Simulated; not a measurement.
# EuGa4: Hubbard U from linear response

Aim: a Hubbard U for Eu in EuGa4 from linear response.

Calculated with an electronic-structure code; functionals named at each step; plane waves, U on orthogonalised atomic orbitals unless named otherwise, collinear spin, no spin–orbit coupling.

The database entry behind the starting cell differs from later determinations by our own check (about 0.5 % long), so it need not match the best structure at ambient conditions.

In doubt: warnings of the run leave room for a lower electronic state (step 3), so energies may not be the lowest and differences between runs may mislead.

## Step 1: Set-up

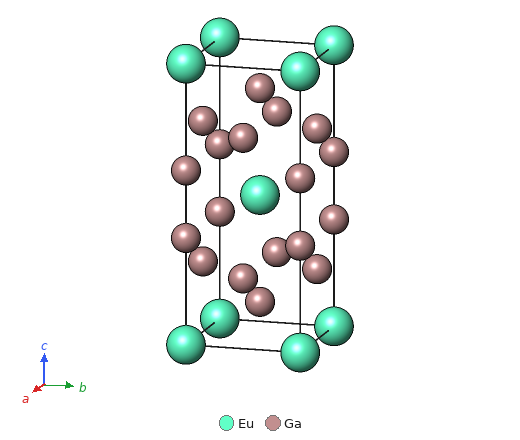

Start, viewed slightly off an axis; europium green, gallium pink. This picture shows the conventional cell, with its axes. Some periodic images of atoms are drawn too.

Coordinates:

```cif
data_structure
_symmetry_space_group_name_H-M 'I4/mmm'
_symmetry_Int_Tables_number 139
_cell_length_a 4.4200
_cell_length_b 4.4200
_cell_length_c 10.7200
_cell_angle_alpha 90.000
_cell_angle_beta 90.000
_cell_angle_gamma 90.000
_cell_volume 209.43
loop_
_atom_site_label
_atom_site_type_symbol
_atom_site_symmetry_multiplicity
_atom_site_Wyckoff_symbol
_atom_site_fract_x
_atom_site_fract_y
_atom_site_fract_z
_atom_site_occupancy
Eu1 Eu 2 a 0.00000 0.00000 0.00000 1
Ga1 Ga 4 d 0.00000 0.50000 0.25000 1
Ga2 Ga 4 e 0.00000 0.00000 0.38000 1
```

## Step 2: The magnetic state

The response depends on the magnetic state, so a state is chosen first, with a typed U.

2 starts were run under PBE with U = 6.12 eV on Eu f, ortho-atomic projectors; the lowest per atom is taken, and its run is shown. Energies are taken at zero occupation width.

input.yaml reads:

```yaml
crystal:
  lattice:
    - [-2.21, 2.21, 5.36]
    - [4.42, -4.42, 10.72]
    - [2.21, 2.21, -5.36]
  atoms:
    - { symbol: Eu, position: [0.0, 0.0, 0.0], spin: 7.0 }
    - { symbol: Eu, position: [0.0, 0.5, 0.0], spin: -7.0 }
    - { symbol: Ga, position: [0.75, 0.125, 0.5] }
    - { symbol: Ga, position: [0.75, 0.625, 0.5] }
    - { symbol: Ga, position: [0.25, 0.375, 0.5] }
    - { symbol: Ga, position: [0.25, 0.875, 0.5] }
    - { symbol: Ga, position: [0.38, 0.19, 0.0] }
    - { symbol: Ga, position: [0.38, 0.69, 0.0] }
    - { symbol: Ga, position: [0.62, 0.31, 0.0] }
    - { symbol: Ga, position: [0.62, 0.81, 0.0] }
magnetization:
  spin_polarized: true
kpoints:
  mp_grid: { grid: [10, 5, 10] }
hamiltonian:
  xc: pbe
  hubbard:
    sites: [{ species: Eu, l: f, u_eff: 6.12 }]
    projectors: ortho-atomic
scf:
  occupations: { method: fermi_dirac, width: 0.1 }
output:
  eigenvalues: true
  write_density: true
  write_potential: true
  elf: true
  volumetric_format: npy
```

The run is started by

```
> dft run input.yaml --threads 4 --pin off --max-ram 8192MiB --backend cpu --events-out ev --progress --plain --runs-dir out
```

Numbers of over 12 decimals in the logs are rounded to 6 here.

Log:

```text
Engine: dft, aarch64-unknown-linux-gnu
Pseudopotentials: kind: paw
Pseudopotential: Eu, paw, valence charge 17, recommended cutoff 420 eV (normal), Eu.paw
Pseudopotential: Ga, paw, valence charge 13, recommended cutoff 420 eV (normal), Ga.paw
Functional definition: PBE
  parameter kappa = 0.804
  parameter beta = 0.066725
  exchange = pbe_x(kappa = kappa, mu = beta*pi^2/3)
  correlation = pbe_c(beta = beta)
Crystal: 10 atoms, lattice volume = 209.430 Å³
Basis set: ecut = 420 eV, 4117 PW (Γ)
Bands: 92, of which v1, the nominal top of the filled ones, is band 69 counted from 1 (68 counted from 0)
Symmetry: 4 space group operations
Space group: C2/m (ITA 12), of the structure as read, at distance tolerance 5.9e-5 Å
Magnetic group: BNS 12.63 (UNI 70), of the structure as read, at distance tolerance 5.9e-5 Å
k-points: 141 of 500
Non-local potential: Eu, projectors of the file, l = 0: 3, l = 1: 2, l = 2: 2, l = 3: 3
Non-local potential: Ga, projectors of the file, l = 0: 2, l = 1: 2, l = 2: 3, l = 3: 1
PAW form: soft (Blöchl's): semilocal exchange-correlation on the pseudo side does not see the compensation charge
PAW one-centre angular grid: Eu, 590 points (default); XC on 64 Gauss nodes
PAW one-centre angular grid: Ga, 590 points (default); XC on 64 Gauss nodes
Initial density: superposition of atomic densities (chi_scale 0.1, normalization cell)
Starting magnetic order: antiferromagnet; a translation exchanges its spin sublattices: spin-degenerate at every k-point
Initial wavefunctions: pseudopotential atomic-orbital guess
Functional: x = pbe(κ = 0.804, μ = 0.219515), c = pbe(β = 0.066725)
[...]
Spin contamination: 7.0319 ħ² per cell (⟨S²⟩ above its minimum at these occupations)
Per-site moments (μB) at R_I (Å): [(6.960755, 1.394166), (-6.960756, 1.394166), (-0.000925175, 1.077740), (0.000925181, 1.077740), (0.000925181, 1.077740), (-0.000925175, 1.077740), (-0.000178912, 1.061280), (0.000178921, 1.061280), (0.000178921, 1.061280), (-0.000178912, 1.061280)]
Free energy (F): -47800.921046 eV
Harris-Foulkes:  -47800.921047 eV  (|F-HF|=8.89e-8)
Internal energy: -47800.832544 eV  (E = F + TS)
E sigma→0 (E₀):  -47800.876795 eV
Entropy (-TS):   -0.088502 eV (-8.850 meV/atom)
Fermi energy:    10.856546 eV
--- Per-component energies (eV) ---
  E_band       = -223.363985
  E_kinetic    = 1625.626097
  E_local      = -18428.307783  (includes V_loc(G=0)·N_el)
  E_nonlocal   = 4343.641396
  E_hartree    = 8431.682832
  E_xc         = -910.247154
  E_vxc        = -873.319252  (∫ρ·V_xc dr)
  E_hubbard    = 0.337326  (on-site DFT+U / exact-exchange correction)
  E_vhub       = -41.921770  (the Hubbard potential's part of the band-sum identity)
  E_paw        = -28675.768128  (= ΣΔE_a)
  E_vpaw       = -3712.441260  (= ΣTr[D̂ρ^β])
  E_aug_tail   = -0.000880  (compensation charges beyond the density's cutoff)
  E_ewald      = -14187.796248
  E_smearing   = -0.088502  (= −TS)
  E_closure    = 0.000000  (closes the sum)
  Σ components = -47800.921046   (vs F -47800.921046, Δ=0.00e0)
--- Band table (eV; the first three rows and the last of 282) ---
  k-point 0 ↑: bands = [... 65 lower, 9.4029, 10.5842, 10.5942, 10.6764, 10.9763, 11.3160, 11.5288, 11.6052, ... 19 higher]
  k-point 1 ↑: bands = [... 65 lower, 9.8406, 9.9544, 10.0388, 10.2437, 10.6003, 11.5319, 11.8264, 12.3981, ... 19 higher]
  k-point 2 ↑: bands = [... 65 lower, 9.3796, 9.4047, 9.5485, 9.8810, 11.8815, 12.0109, 12.4679, 12.8972, ... 19 higher]
  k-point 140 ↓: bands = [... 65 lower, 9.6927, 9.9699, 10.7771, 11.0143, 11.6112, 11.7881, 12.1750, 12.2051, ... 19 higher]
Occupation matrices written to <dir>
[key lines of the parts left out:]
SCF converged after 16 iterations (9 of them in the search for the orbital order of the open f shells)
Magnetization: -0.0000 μB (69.0000 up, 69.0000 down)
```

Elapsed: 8 min, on 4 threads of Arm Neoverse V1, shared host; peak memory 4.1 GiB.

```tsv
start	atoms	final state	energy (meV an atom)
parallel +	5	ferromagnetic	0.1
compensated q=(0,1/2,0) +−	10	antiferromagnetic	0.0
```

Spin moment in the sphere by atom:

```tsv
atom	spin moment in the sphere (μB)
Eu1	6.96
Eu2	-6.96
Ga3	0.00
Ga4	0.00
Ga5	0.00
Ga6	0.00
Ga7	0.00
Ga8	0.00
Ga9	0.00
Ga10	0.00
```

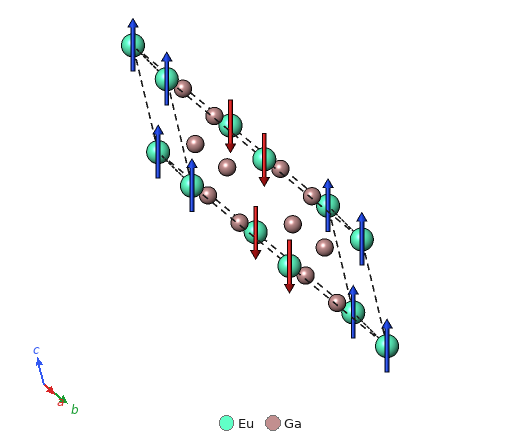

Spin moment in the sphere as arrows, the longest 6.96 μB. Up and down stand for the sign. Arrows give size and sign along the axis of quantisation, drawn up and down the page. The two directions have two colours. Some periodic images of atoms are drawn too.

Spin density of the compensated q=(0,1/2,0) +− start:

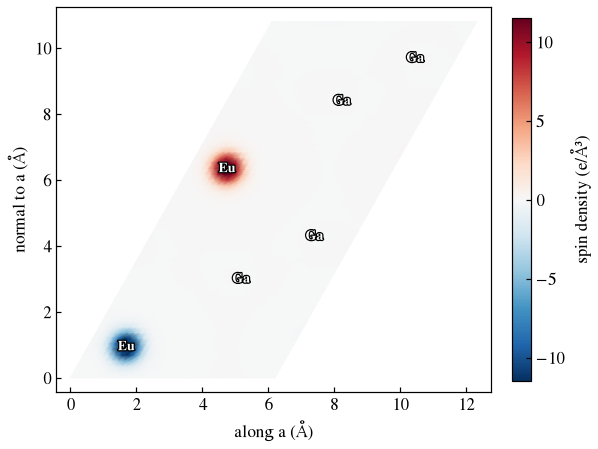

Spin density in the ab plane at fractional z = 0.000, with atoms of Eu and Ga within 0.2 Å of it. The map starts off the cell's origin, so that atoms lie inside it.

## Step 3: PBE

A run without U, to see what the plain functional makes of this start.

input.yaml, as its differences from that of step 2:

```diff
@@ -6,4 +6,4 @@
   atoms:
-    - { symbol: Eu, position: [0.0, 0.0, 0.0], spin: 7.0 }
-    - { symbol: Eu, position: [0.0, 0.5, 0.0], spin: -7.0 }
+    - { symbol: Eu, position: [0.0, 0.0, 0.0], spin: 7.7 }
+    - { symbol: Eu, position: [0.0, 0.5, 0.0], spin: -7.7 }
     - { symbol: Ga, position: [0.75, 0.125, 0.5] }
@@ -22,5 +22,2 @@
   xc: pbe
-  hubbard:
-    sites: [{ species: Eu, l: f, u_eff: 6.12 }]
-    projectors: ortho-atomic
 scf:
@@ -29,5 +26 @@
   eigenvalues: true
-  write_density: true
-  write_potential: true
-  elf: true
-  volumetric_format: npy
```

Log:

```text
Warning: where an SCF of this run starts from atoms to list the orders of its open shells, Eu (site 0, from 0) starts with 6.32 μB on its 4f shell and 0.68 μB on its 5d shell, in the place of the 7.70 μB that the deck gives it: its open shells can hold no more by Hund's first rule. To start from spheres of the given moment, type scf.initial_density.shell_occupations: []
[...]
Crystal: 10 atoms, lattice volume = 209.430 Å³
Basis set: ecut = 420 eV, 4117 PW (Γ)
Bands: 93, of which v1, the nominal top of the filled ones, is band 69 counted from 1 (68 counted from 0)
Symmetry: 4 space group operations
[...]
k-points: 141 of 500
[...]
Starting moments: Σ|m| = 15.4 μB on 2 of 10 sites
[...]
SCF iter  14: F=-47801.597199 eV  HF=-47801.597199 eV  |F-HF|=2.88e-8  |Δ(HF+E_count)|=   3.16e-8  Δρ=2.19e-6 (↑2.19e-6 ↓2.19e-6)  dr2=2.75e-8  dr2_m=4.21e-9  M=0.000 μB ∫|m|=14.063 μB  ethr=3.78e-11  ⟨swp⟩=8.3  Hψ=55544  notcnv=0
SCF 1 converged in 14 iterations: F = -47801.597199 eV  dr2 = 2.75e-8
[...]
WARN: an SCF from ferromagnetic starting moments (-7.70, -7.70, 0.00, 0.00, 0.00, 0.00, 0.00, 0.00, 0.00, 0.00 Bohr magnetons, atom by atom) was not made, by what the run has read of turns of its moments that order reads lower: the deck asks for what bars it, or types moments that do (magnetization.spin_polarized, in the input reference, names some of the keys), or the run goes by scf.lower_state_search: light, the default, which as a rule tries one only behind a close that has lost an order of both signs, or on which an open d or half-filled 4f shell of a PAW file has lost a moment that was set nearer to Hund's than to what is left; [rest of the remark cut]
SCF converged after 14 iterations
Magnetization: 0.0000 μB (69.0000 up, 69.0000 down)
Absolute magnetization: 14.0649 μB (∫|ρ↑−ρ↓|, with the PAW one-centre terms)
[...]
Per-site moments (μB) at R_I (Å): [(6.798951, 1.394166), (-6.798951, 1.394166), (-0.00108604, 1.077740), (0.00108604, 1.077740), (0.00108604, 1.077740), (-0.00108604, 1.077740), (-0.000478619, 1.061280), (0.000478619, 1.061280), (0.000478619, 1.061280), (-0.000478619, 1.061280)]
Free energy (F): -47801.597199 eV
[...]
Internal energy: -47801.429896 eV  (E = F + TS)
E sigma→0 (E₀):  -47801.513547 eV
Entropy (-TS):   -0.167303 eV (-16.730 meV/atom)
Fermi energy:    10.974935 eV
[...]
--- Band table (eV; the first three rows and the last of 282) ---
  k-point 0 ↑: bands = [... 65 lower, 10.5103, 10.5219, 10.8407, 10.8848, 10.9707, 11.2634, 11.5143, 11.6415, ... 20 higher]
  k-point 1 ↑: bands = [... 65 lower, 10.4744, 10.5098, 10.5499, 10.6482, 10.7685, 11.5023, 11.8183, 12.3425, ... 20 higher]
  k-point 2 ↑: bands = [... 65 lower, 10.4780, 10.4925, 10.5022, 10.5346, 11.9061, 11.9477, 12.4559, 12.8498, ... 20 higher]
  k-point 140 ↓: bands = [... 65 lower, 10.5527, 10.5557, 10.7996, 11.1297, 11.6106, 11.7110, 12.1524, 12.1633, ... 20 higher]
```

It took 2.5 min on 4 threads; peak memory 3.2 GiB; 9.7 min of CPU time.

Numbers from this step:

```
magnetization  : 0 μB
final state    : antiferromagnetic
largest moment : 6.799 μB
```

## Step 4: PBE, one cell

The cheapest recipe shifts the site in the one cell.

input.yaml, as its differences from that of step 3:

```diff
@@ -22,2 +22,5 @@
   xc: pbe
+  hubbard:
+    sites: [{ species: Eu, l: f, u_eff: linear-response }]
+    projectors: ortho-atomic
 scf:
```

Log:

```text
[...]
davidson cushion auto → off  (block headroom 24 ≥ Hubbard manifold empty extent 8; pin scf.eigensolver.cushion to override)
LR-U cycle 1: input U_eff = [0.000, 0.000] eV
Crystal: 10 atoms, lattice volume = 209.430 Å³
Basis set: ecut = 420 eV, 4117 PW (Γ)
Bands: 93, of which v1, the nominal top of the filled ones, is band 69 counted from 1 (68 counted from 0)
Symmetry: 4 space group operations
[...]
k-points: 141 of 500
[...]
Starting moments: Σ|m| = 15.4 μB on 2 of 10 sites
[...]
SCF iter  10: F=—  HF=-47801.539887 eV  |F-HF|=—  |Δ(HF+E_count)|=   5.35e-2  Δρ=4.52e-4 (↑4.52e-4 ↓4.52e-4)  dr2=4.41e-4  dr2_m=2.33e-4  M=0.000 μB ∫|m|=14.054 μB  β_m=1.00  ethr=3.74e-7  ⟨swp⟩=3.9  Hψ=54238  notcnv=0
eigensolver tolerance schedule: the retry pair's looser diagonalisation over-reported the residual by 0.17 of it (diagonalisation noise at 0.18 of the residual, at the tolerance the schedule requests for it); recorded, not acted on — ethr = c·dr2/N_el stays at c = 1.0e-1
SCF iter  11: F=—  HF=-47801.567859 eV  |F-HF|=—  |Δ(HF+E_count)|=   2.80e-2  Δρ=3.50e-4 (↑3.50e-4 ↓3.50e-4)  dr2=4.54e-4  dr2_m=1.35e-4  M=0.000 μB ∫|m|=14.070 μB  β_m=1.00  ethr=3.19e-7  ⟨swp⟩=3.9  Hψ=27199  notcnv=0
[...]
SCF iter  15: F=—  HF=-47801.595061 eV  |F-HF|=—  |Δ(HF+E_count)|=   1.87e-3  Δρ=3.91e-5 (↑3.91e-5 ↓3.91e-5)  dr2=1.07e-5  dr2_m=6.99e-7  M=0.000 μB ∫|m|=14.064 μB  β_m=0.30  ethr=2.73e-10  ⟨swp⟩=5.3  Hψ=46150  notcnv=0
[...]
spin-set hold released at iteration 15 (site moments' squared step at or under half its running peak, from the soft ceiling on): the magnetisation degrees of freedom join the quasi-Newton model from the next iteration; the mixer history was flushed
SCF iter  16: F=—  HF=-47801.596120 eV  |F-HF|=—  |Δ(HF+E_count)|=   1.06e-3  Δρ=9.92e-5 (↑9.92e-5 ↓9.92e-5)  dr2=1.69e-5  dr2_m=1.50e-5  M=0.000 μB ∫|m|=14.062 μB  β_m=0.55  ethr=2.73e-10  ⟨swp⟩=5.9  Hψ=34815  notcnv=0  defer=1
[...]
SCF iter  25: F=-47801.597199 eV  HF=-47801.597199 eV  |F-HF|=7.28e-12  |Δ(HF+E_count)|=  2.18e-11  Δρ=1.13e-8 (↑1.13e-8 ↓1.13e-8)  dr2=2.30e-12  dr2_m=1.01e-14  M=0.000 μB ∫|m|=14.063 μB  ethr=1.13e-12 (applied; sched 1.00e-12)  ⟨swp⟩=2.0  Hψ=23130  notcnv=0
SCF 1 converged in 25 iterations: F = -47801.597199 eV  dr2 = 2.30e-12
[...]
Starting moments: Σ|m| = 15.4 μB on 2 of 10 sites; this step starts from the density that it was given
[...]
the translation (0, 0.5, 0) carries every atom to within crystal.symmetry.tolerance of an atom of its element with the starting moment reversed, but both spin channels are solved: the Hamiltonian holds a term that the translation does not carry onto itself
[...]
SCF 2 converged in 14 iterations: F = -47801.512032 eV  dr2 = 2.31e-12
[...]
SCF 3 converged in 12 iterations: F = -47801.682384 eV  dr2 = 9.55e-12
[...]
LR-U cycle 1: largest |computed − input| of the U and V asked for = 7.2456 eV
LR-U result after 1 cycle(s), on one cell, whose images are shifted too, at d_alpha = 0.0125 eV:
  orbit [0]: n₀ = 6.8141, χ₀ = -0.6654 eV⁻¹, χ = -0.1138 eV⁻¹, U = 7.246 eV, projected Ū = 7.246 eV over the magnetic orbit of site 0 (written back: yes)
[...]
Signs of the perturbation — the screened responses to the two lie 0.18 % off their mean on orbit [0]
[...]
spin-set hold released at iteration 8 (site moments contracting): the magnetisation degrees of freedom join the quasi-Newton model from the next iteration; the mixer history was flushed
[...]
SCF 4 converged in 14 iterations: F = -47800.863628 eV  dr2 = 6.60e-8
SCF converged after 14 iterations
Magnetization: 0.0000 μB (69.0000 up, 69.0000 down)
Absolute magnetization: 14.3675 μB (∫|ρ↑−ρ↓|, with the PAW one-centre terms)
[...]
Per-site moments (μB) at R_I (Å): [(6.969711, 1.394166), (-6.969711, 1.394166), (-0.000920372, 1.077740), (0.000920372, 1.077740), (0.000920372, 1.077740), (-0.000920372, 1.077740), (-0.000156621, 1.061280), (0.000156621, 1.061280), (0.000156621, 1.061280), (-0.000156621, 1.061280)]
Free energy (F): -47800.863628 eV
[...]
Internal energy: -47800.775742 eV  (E = F + TS)
E sigma→0 (E₀):  -47800.819685 eV
Entropy (-TS):   -0.087886 eV (-8.789 meV/atom)
Fermi energy:    10.852597 eV
[...]
--- Band table (eV; the first three rows and the last of 282) ---
  k-point 0 ↑: bands = [... 65 lower, 9.4029, 10.5706, 10.5990, 10.6647, 10.9769, 11.3193, 11.5305, 11.6006, ... 20 higher]
  k-point 1 ↑: bands = [... 65 lower, 9.8298, 9.9429, 10.0384, 10.2309, 10.5934, 11.5332, 11.8267, 12.3997, ... 20 higher]
  k-point 2 ↑: bands = [... 65 lower, 9.3770, 9.3871, 9.5374, 9.8705, 11.8797, 12.0143, 12.4685, 12.8997, ... 20 higher]
  k-point 140 ↓: bands = [... 65 lower, 9.6771, 9.9572, 10.7755, 11.0060, 11.6103, 11.7927, 12.1751, 12.2084, ... 20 higher]
Occupation matrices written to <dir>
```

Wall time 10 min (4 threads); peak memory 5.5 GiB; 40 min of CPU time.

The response of each shell:

```tsv
site	electrons	χ₀ (1/eV)	χ (1/eV)	U (eV)
Eu1	6.814	-0.6654	-0.1138	7.25
Eu2	6.814	-0.6654	-0.1138	7.25
```

For Eu1 the on-site elements alone give 1/χ₀ − 1/χ = 7.29 eV, the inverses of the full matrices 7.20 eV, and the program reports 7.25 eV, after an interpolation towards a dense mesh that it makes on unshifted meshes and on single cells of several shells. The state, moments and gap printed next belong to the closing SCF at this U.

Read from the output:

* magnetization: 0 μB
* final state: antiferromagnetic
* largest moment: 6.97 μB

U on Eu is 7.25 eV. All images of the site are shifted together here, so the value is not converged.

[end of part 1 of 2]

[Logs and program files are shortened in this print: banners, set-up blocks, solver, clock and traceback lines can be left out without a mark of their own.]

[Logs are printed without paths, hosts, clocks, repeated set-up lines and the standing remarks that a program may print on its own settings, such as how far it seeks lower states.]

[Hosts, paths, dates, database ids (printed as entryN), source tags and the programs' standing remarks are cut or masked in the printed files.]

[Where a cell is said to come from a database of computed structures, the database is the Materials Project.]
